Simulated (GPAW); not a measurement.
# Bands of GaP along high-symmetry lines

GaP, hexagonal, space group P6₃mc (No. 186), a = 3.842 Å and c = 6.333 Å. The bands below were calculated in GPAW with the LDA functional (a plane-wave cutoff of 450 eV). Dots are the computed points. Zero is the top of the valence band.

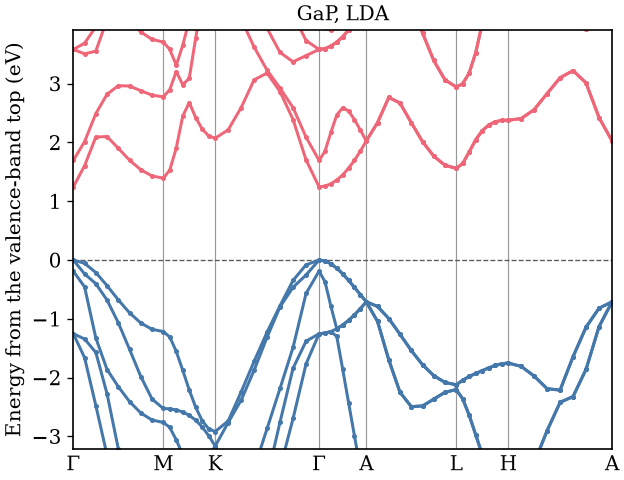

Both band edges lie at Γ on this path. The smallest gap on the path, 1.24 eV, is a vertical one to within 0.01 eV. Gaps from LDA tend to fall short of measured ones, often by a third or more.

| point | highest filled (eV) | lowest empty (eV) | difference (eV) |
| --- | --- | --- | --- |
| Γ | 0.00 | 1.24 | 1.24 |
| M | −1.22 | 1.39 | 2.61 |
| K | −2.92 | 2.07 | 4.99 |
| A | −0.71 | 2.03 | 2.74 |
| L | −2.12 | 1.56 | 3.68 |
| H | −1.75 | 2.38 | 4.13 |

Measured cost of this study's runs, whether or not they are used above (GPAW, LDA, GaP, 4 atoms, cutoff 450 eV), all on 4 MPI ranks of Arm Neoverse V2, shared host:

| run | k-mesh | wall time |
| --- | --- | --- |
| SCF | 6×6×4 | 3.7 s |
| bands | – | 6.5 s |

Each time is that of one step. Some steps read the files of earlier runs, which need not all be listed here.
